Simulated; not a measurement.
# CH₇NSiZn: a spread of methods and bases

How do the results and run time of CH₇NSiZn respond when the settings are drawn wide?

Program: an electronic-structure code, Gaussian basis. Level of theory: the settings change from run to run. These are calculated values, not measurements.

## (1) The relaxed structure

An earlier PBE0-D4 in a triple-zeta def2 set relaxation fixed the geometry.

11 atoms, charge 0, spin multiplicity 1.

Atoms are counted from 1 here; the program's logs count them from 0.

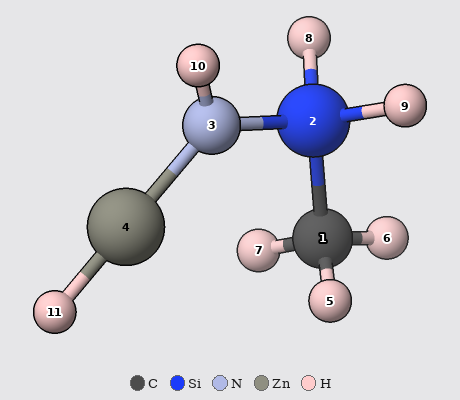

The geometry (carbon dark grey, silicon blue, nitrogen light blue, zinc grey, hydrogen pink); atoms are numbered from 1 in the order of the file.

## (2) PBE0/STO-3G

in.yaml

```yaml
crystal:
  periodic: [false, false, false]
  atoms:
    - {symbol: C, position_ang: [-1.037431, 0.995162, -0.265799]}
    - {symbol: Si, position_ang: [0.503405, 0.628969, 0.729917]}
    - {symbol: N, position_ang: [1.058507, -0.938839, 0.314799]}
    - {symbol: Zn, position_ang: [0.302647, -2.078720, -0.889992]}
    - {symbol: H, position_ang: [-0.834034, 0.974529, -1.340422]}
    - {symbol: H, position_ang: [-1.419237, 1.990383, -0.024509]}
    - {symbol: H, position_ang: [-1.834108, 0.277632, -0.048882]}
    - {symbol: H, position_ang: [0.179446, 0.749946, 2.184770]}
    - {symbol: H, position_ang: [1.523353, 1.685819, 0.448823]}
    - {symbol: H, position_ang: [1.891296, -1.260216, 0.788184]}
    - {symbol: H, position_ang: [-0.333844, -3.024653, -1.896899]}
basis:
  gaussian: {orbitals: STO-3G}
hamiltonian: {xc: {name: PBE0}}
output: {forces: true}
```

On the command line:

```console
> dft run in.yaml --threads 4 --pin off --events-out ev --progress --plain --max-ram 10444MiB
```

Standard output (excerpt; [...] marks lines left out):

```text
Functional definition: PBE0
  name "PBE0"
  cite "Adamo & Barone, J. Chem. Phys. 110, 6158 (1999) doi:10.1063/1.478522"
  cite "Perdew, Burke & Ernzerhof, Phys. Rev. Lett. 77, 3865 (1996) doi:10.1103/PhysRevLett.77.3865"
  parent pbe
[...]
496 factors; integrals over basis functions are off by at most 3.6e-4 eV
[...]
mean field -58236.99931079 eV, -2140.1702502156 hartree, gradient 1.1e-6 eV, S^2 0.000000; 8 other end points of the search recorded, 0 dependent functions left out
[...]
reference -58236.99933010 eV, -2140.1702509253 hartree; 32, 32 occupied and 12, 12 virtual orbitals, 496 factors
Total energy: -58236.99933010 eV, -2140.1702509253 hartree
Atom 0 at    -1.037431     0.995162    -0.265799 Å, force     0.083348     0.085406     0.111807 eV/Å
Atom 1 at     0.503405     0.628969     0.729917 Å, force    -0.140343     2.088034     1.016466 eV/Å
Atom 2 at     1.058507    -0.938839     0.314799 Å, force    -3.838119    -5.059327    -5.579595 eV/Å
Atom 3 at     0.302647    -2.078720    -0.889992 Å, force     1.767420     2.367647     2.401107 eV/Å
Atom 4 at    -0.834034     0.974529    -1.340422 Å, force    -0.036243    -0.052669     0.000104 eV/Å
Atom 5 at    -1.419237     1.990383    -0.024509 Å, force    -0.028264     0.075110     0.016444 eV/Å
Atom 6 at    -1.834108     0.277632    -0.048882 Å, force     0.012837    -0.020517    -0.060271 eV/Å
Atom 7 at     0.179446     0.749946     2.184770 Å, force     0.266949    -0.185521    -1.006973 eV/Å
Atom 8 at     1.523353     1.685819     0.448823 Å, force    -0.643108    -0.822958     0.171163 eV/Å
Atom 9 at     1.891296    -1.260216     0.788184 Å, force     1.275052    -0.463076     0.722672 eV/Å
Atom 10 at    -0.333844    -3.024653    -1.896899 Å, force     1.280470     1.987872     2.207078 eV/Å
Dipole moment:     0.148003     0.119247     0.167552 e Å
```

It took 30 s on 4 threads of Intel Xeon Platinum 8488C, shared host.

Largest force 8.453 eV/Å, dipole 1.22 D.

## (3) PBE-QIDH/cc-pVDZ

Set apart from the defaults: a grid of angular degree 11.

Changes to in.yaml since step 2:

```diff
@@ -15,4 +15,4 @@
 basis:
-  gaussian: {orbitals: STO-3G}
-hamiltonian: {xc: {name: PBE0}}
+  gaussian: {orbitals: cc-pVDZ, final_grid: {core_spheres: 5, valence_spheres: 4, degree: 11}}
+hamiltonian: {xc: {name: PBE-QIDH}}
 output: {forces: true}
```

Same command.

Standard output (excerpt; [...] marks lines left out):

```text
Functional definition: PBE-QIDH
  name "PBE-QIDH"
  cite "Brémond, Sancho-García, Pérez-Jiménez & Adamo, J. Chem. Phys. 141, 031101 (2014) doi:10.1063/1.4890314"
  cite "Perdew, Burke & Ernzerhof, Phys. Rev. Lett. 77, 3865 (1996) doi:10.1103/PhysRevLett.77.3865"
[...]
1231 factors; integrals over basis functions are off by at most 1.1e-3 eV
[...]
mean field -58907.44667651 eV, -2164.8087364602 hartree, gradient 2.1e-6 eV, S^2 0.000000; 0 other end points of the search recorded, 0 dependent functions left out
12 core orbitals not correlated, not the lowest: weight in the atoms' cores, before any rotation towards them, 1.000 or more for the frozen orbitals, at most 0.000 for the correlated occupied ones
reference -58907.44668849 eV, -2164.8087369007 hartree; 20, 20 occupied and 92, 92 virtual orbitals, 1231 factors
second order -32.55418107 eV of doubles, -0.00000000 eV of singles
[...]
Atom 1 at     0.503405     0.628969     0.729917 Å, force    -0.065784     0.587165     0.265314 eV/Å
Atom 2 at     1.058507    -0.938839     0.314799 Å, force     0.000511    -0.844263    -0.455417 eV/Å
Atom 3 at     0.302647    -2.078720    -0.889992 Å, force    -0.052560     0.029140    -0.024884 eV/Å
Atom 4 at    -0.834034     0.974529    -1.340422 Å, force     0.051956    -0.039760    -0.173830 eV/Å
Atom 5 at    -1.419237     1.990383    -0.024509 Å, force    -0.081190     0.180516     0.034558 eV/Å
Atom 6 at    -1.834108     0.277632    -0.048882 Å, force    -0.106009    -0.149421     0.029742 eV/Å
Atom 7 at     0.179446     0.749946     2.184770 Å, force    -0.029698     0.019488     0.069889 eV/Å
Atom 8 at     1.523353     1.685819     0.448823 Å, force     0.037559     0.066625    -0.017034 eV/Å
Atom 9 at     1.891296    -1.260216     0.788184 Å, force     0.186421     0.034420     0.163121 eV/Å
Atom 10 at    -0.333844    -3.024653    -1.896899 Å, force     0.055963     0.078527     0.086132 eV/Å
Dipole moment:     0.051668    -0.167125    -0.049949 e Å
```

Wall time 5.5 s (4 threads of Intel Xeon Platinum 8488C, shared host); peak memory 0.48 GiB.

Largest force 0.959 eV/Å, dipole 0.87 D.

## (4) BHLYP/6-31G

Options: charge +1, multiplicity 2, atoms shaken by 0.03 Å, D3(BJ) dispersion.

in.yaml

```yaml
crystal:
  periodic: [false, false, false]
  atoms:
    - {symbol: C, position_ang: [-1.045519, 0.978822, -0.307444]}
    - {symbol: Si, position_ang: [0.505792, 0.616659, 0.755648]}
    - {symbol: N, position_ang: [1.054110, -0.918063, 0.263797]}
    - {symbol: Zn, position_ang: [0.293741, -2.039944, -0.883279]}
    - {symbol: H, position_ang: [-0.840134, 0.952428, -1.312375]}
    - {symbol: H, position_ang: [-1.415845, 1.967020, 0.002716]}
    - {symbol: H, position_ang: [-1.849083, 0.272327, -0.067245]}
    - {symbol: H, position_ang: [0.154894, 0.783970, 2.170403]}
    - {symbol: H, position_ang: [1.558542, 1.711845, 0.453851]}
    - {symbol: H, position_ang: [1.915514, -1.241538, 0.769117]}
    - {symbol: H, position_ang: [-0.359014, -3.013207, -1.928371]}
basis:
  gaussian: {orbitals: 6-31G}
total_charge: 1
magnetization: {spin_polarized: true, initial_magnetization: 1}
hamiltonian: {xc: {name: BHLYP}, dispersion: d3bj}
output: {forces: true}
```

Same command.

Standard output (excerpt; [...] marks lines left out):

```text
Functional definition: BHLYP
  name "BHLYP"
  cite "Becke, J. Chem. Phys. 98, 1372 (1993) doi:10.1063/1.464304"
  cite "Becke, Phys. Rev. A 38, 3098 (1988) doi:10.1103/PhysRevA.38.3098"
  cite "Lee, Yang & Parr, Phys. Rev. B 37, 785 (1988) doi:10.1103/PhysRevB.37.785"
[...]
913 factors; integrals over basis functions are off by at most 3.0e-4 eV
[...]
mean field -58916.43568116 eV, -2165.1390762882 hartree, gradient 5.0e-5 eV, S^2 0.759760; 0 other end points of the search recorded, 0 dependent functions left out
[...]
reference -58916.43586539 eV, -2165.1390830585 hartree; 32, 31 occupied and 42, 43 virtual orbitals, 913 factors
Total energy: -58916.79051755 eV, -2165.1521162849 hartree
Atom 0 at    -1.045519     0.978822    -0.307444 Å, force    -0.413173    -0.209232     3.236581 eV/Å
Atom 1 at     0.505792     0.616659     0.755648 Å, force    -1.996759     5.107000    -0.384808 eV/Å
Atom 2 at     1.054110    -0.918063     0.263797 Å, force     3.792329    -1.814256     2.229098 eV/Å
Atom 3 at     0.293741    -2.039944    -0.883279 Å, force    -1.588549    -2.260220    -2.593426 eV/Å
Atom 4 at    -0.840134     0.952428    -1.312375 Å, force     0.375534     0.187616    -2.466729 eV/Å
Atom 5 at    -1.415845     1.967020     0.002716 Å, force     0.140110    -0.354847    -0.434608 eV/Å
Atom 6 at    -1.849083     0.272327    -0.067245 Å, force     0.165158     0.178442    -0.142936 eV/Å
Atom 7 at     0.154894     0.783970     2.170403 Å, force     0.231783    -0.556201     0.553848 eV/Å
Atom 8 at     1.558542     1.711845     0.453851 Å, force    -0.180718    -0.972097     0.107647 eV/Å
Atom 9 at     1.915514    -1.241538     0.769117 Å, force    -0.869962     0.143579    -0.723788 eV/Å
Atom 10 at    -0.359014    -3.013207    -1.928371 Å, force     0.344247     0.550216     0.619121 eV/Å
Dipole moment:     0.495907     0.120959     0.519621 e Å
```

Run time: 2.9 s. Hardware: 4 threads of Intel Xeon Platinum 8488C, shared host; peak memory 0.26 GiB.

Largest force 5.497 eV/Å, ⟨S²⟩ 0.760.

## (5) PBE0/def2-TZVPD

Options: D3(BJ) dispersion.

in.yaml

```yaml
crystal:
  periodic: [false, false, false]
  atoms:
    - {symbol: C, position_ang: [-1.037431, 0.995162, -0.265799]}
    - {symbol: Si, position_ang: [0.503405, 0.628969, 0.729917]}
    - {symbol: N, position_ang: [1.058507, -0.938839, 0.314799]}
    - {symbol: Zn, position_ang: [0.302647, -2.078720, -0.889992]}
    - {symbol: H, position_ang: [-0.834034, 0.974529, -1.340422]}
    - {symbol: H, position_ang: [-1.419237, 1.990383, -0.024509]}
    - {symbol: H, position_ang: [-1.834108, 0.277632, -0.048882]}
    - {symbol: H, position_ang: [0.179446, 0.749946, 2.184770]}
    - {symbol: H, position_ang: [1.523353, 1.685819, 0.448823]}
    - {symbol: H, position_ang: [1.891296, -1.260216, 0.788184]}
    - {symbol: H, position_ang: [-0.333844, -3.024653, -1.896899]}
basis:
  gaussian: {orbitals: def2-TZVPD}
hamiltonian: {xc: {name: PBE0}, dispersion: d3bj}
```

Launched as before.

Standard output:

```text
Functional definition: PBE0
  name "PBE0"
  cite "Adamo & Barone, J. Chem. Phys. 110, 6158 (1999) doi:10.1063/1.478522"
  cite "Perdew, Burke & Ernzerhof, Phys. Rev. Lett. 77, 3865 (1996) doi:10.1103/PhysRevLett.77.3865"
  parent pbe
  parameter a = 0.25
  parameter kappa = 0.804
  parameter beta = 0.06672455060314922
  exchange = (1 - a)*pbe_x(kappa = kappa, mu = beta*pi^2/3) + a*exact_x
  correlation = pbe_c(beta = beta)
1543 factors; their error is unknown
mean field evaluation 1: about -58914.7025 eV, gradient 8.4e1 eV
mean field evaluation 2: about -58881.4571 eV, gradient 1.5e2 eV
mean field evaluation 4: about -58927.2772 eV, gradient 9.6e0 eV
mean field evaluation 8: about -58927.4829 eV, gradient 3.2e-1 eV
mean field evaluation 16: about -58927.5788 eV, gradient 7.3e-5 eV
mean field -58927.57881481 eV, -2165.5485788967 hartree, gradient 7.3e-5 eV, S^2 0.000000; 0 other end points of the search recorded, 0 dependent functions left out
reference -58927.57886080 eV, -2165.5485805870 hartree; 32, 32 occupied and 199, 199 virtual orbitals, 1543 factors
Total energy: -58927.79021066 eV, -2165.5563475509 hartree
```

Run time: 2.6 s. Hardware: 4 threads of Intel Xeon Platinum 8488C, shared host; peak memory 0.52 GiB.

## (6) CAM-B3LYP/cc-pVTZ-DK

Set apart from the defaults: charge +1, multiplicity 2, restricted open-shell orbitals, atoms shaken by 0.15 Å, D3(BJ) with three-body dispersion, relativity set to none, the search for lower states set to light.

in.yaml

```yaml
crystal:
  periodic: [false, false, false]
  atoms:
    - {symbol: C, position_ang: [-0.960969, 0.905305, -0.309098]}
    - {symbol: Si, position_ang: [0.871790, 0.508951, 0.666568]}
    - {symbol: N, position_ang: [0.997887, -0.817395, 0.335258]}
    - {symbol: Zn, position_ang: [0.126488, -1.975044, -0.762350]}
    - {symbol: H, position_ang: [-0.863245, 0.733164, -1.249017]}
    - {symbol: H, position_ang: [-1.249007, 1.967073, -0.091961]}
    - {symbol: H, position_ang: [-1.799958, -0.143102, -0.198193]}
    - {symbol: H, position_ang: [0.084304, 0.805740, 1.781876]}
    - {symbol: H, position_ang: [1.465775, 1.822741, 0.284711]}
    - {symbol: H, position_ang: [1.740425, -1.338664, 0.634664]}
    - {symbol: H, position_ang: [-0.375886, -2.801048, -1.622735]}
basis:
  gaussian: {orbitals: cc-pVTZ-DK}
total_charge: 1
magnetization: {spin_polarized: false, initial_magnetization: 1}
hamiltonian: {xc: {name: CAM-B3LYP}, dispersion: d3bjatm, pseudopotentials: {relativity: none}}
scf: {lower_state_search: light}
```

The command is unchanged.

Standard output (excerpt; [...] marks lines left out):

```text
Functional definition: CAM-B3LYP
  name "CAM-B3LYP"
  cite "Yanai, Tew & Handy, Chem. Phys. Lett. 393, 51 (2004) doi:10.1016/j.cplett.2004.06.011"
  cite "Iikura, Tsuneda, Yanai & Hirao, J. Chem. Phys. 115, 3540 (2001) doi:10.1063/1.1383587"
  cite "Becke, Phys. Rev. A 38, 3098 (1988) doi:10.1103/PhysRevA.38.3098"
  cite "Lee, Yang & Parr, Phys. Rev. B 37, 785 (1988) doi:10.1103/PhysRevB.37.785"
  cite "Vosko, Wilk & Nusair, Can. J. Phys. 58, 1200 (1980) doi:10.1139/p80-159"
[...]
  # Exact exchange under (alpha + beta erf(omega r))/r, Becke's under what is left of 1/r.
[...]
1638 factors; their error is unknown
346 factors; integrals over basis functions are off by at most 2.8e-5 eV
[...]
mean field -58678.80405629 eV, -2156.4062751469 hartree, gradient 7.7e-5 eV, S^2 0.750000; 4 other end points of the search recorded, 0 dependent functions left out
reference -58678.80419863 eV, -2156.4062803775 hartree; 32, 31 occupied and 228, 229 virtual orbitals, 1638 factors
WARN: the results are in doubt because the basis set is contracted for relativity, which is off
Total energy: -58679.01897554 eV, -2156.4141732837 hartree
In doubt: the basis set is contracted for relativity, which is off
```

Run time: 20 s. Hardware: 4 threads of Intel Xeon Platinum 8488C, shared host; peak memory 1.1 GiB.

(Continued in part 2 of 2.)
